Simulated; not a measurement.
# Relaxation around a Mg interstitial in SrO

A Mg interstitial in SrO, a crystal with space group Fm3̄m: neutral, in a supercell of 55 atoms. The atoms were relaxed with r²SCAN.

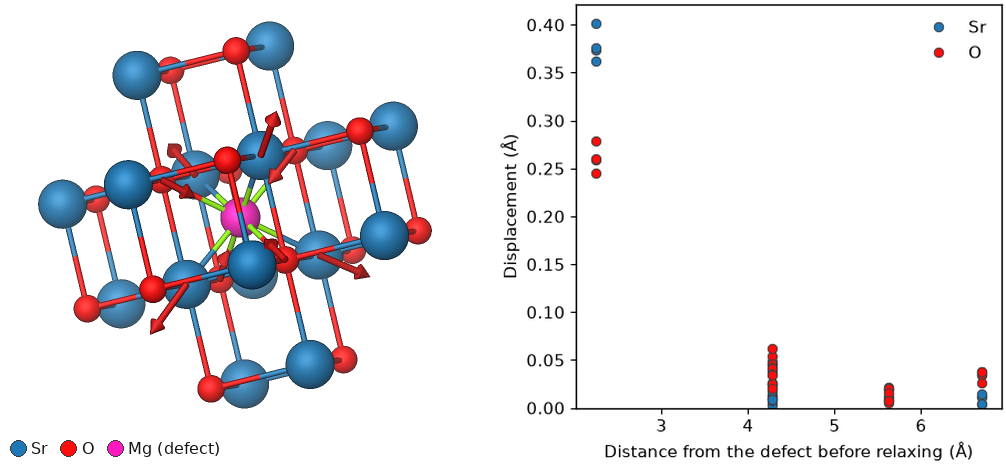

Left: the surroundings of the defect before relaxing, with arrows 4 times as long as the displacements. Right: how far each other atom moves.

The nearest neighbours of the Mg atom are four Sr and four O. Some of them move toward it and others away: Sr from 2.23 Å to 2.61–2.62 Å; O from 2.23 Å to 1.97–1.98 Å. The largest displacement of another atom is 0.40 Å; beyond 5.5 Å, half the shortest distance between a defect and its periodic image, no atom moves by more than 0.04 Å.

Cost of the run (relaxation of atoms, r2SCAN, Sr27MgO27, 55 atoms, k-mesh 1×1×1, cutoff 500 eV): 4.7 min of wall time on 4 threads of Arm Neoverse V1, shared host.
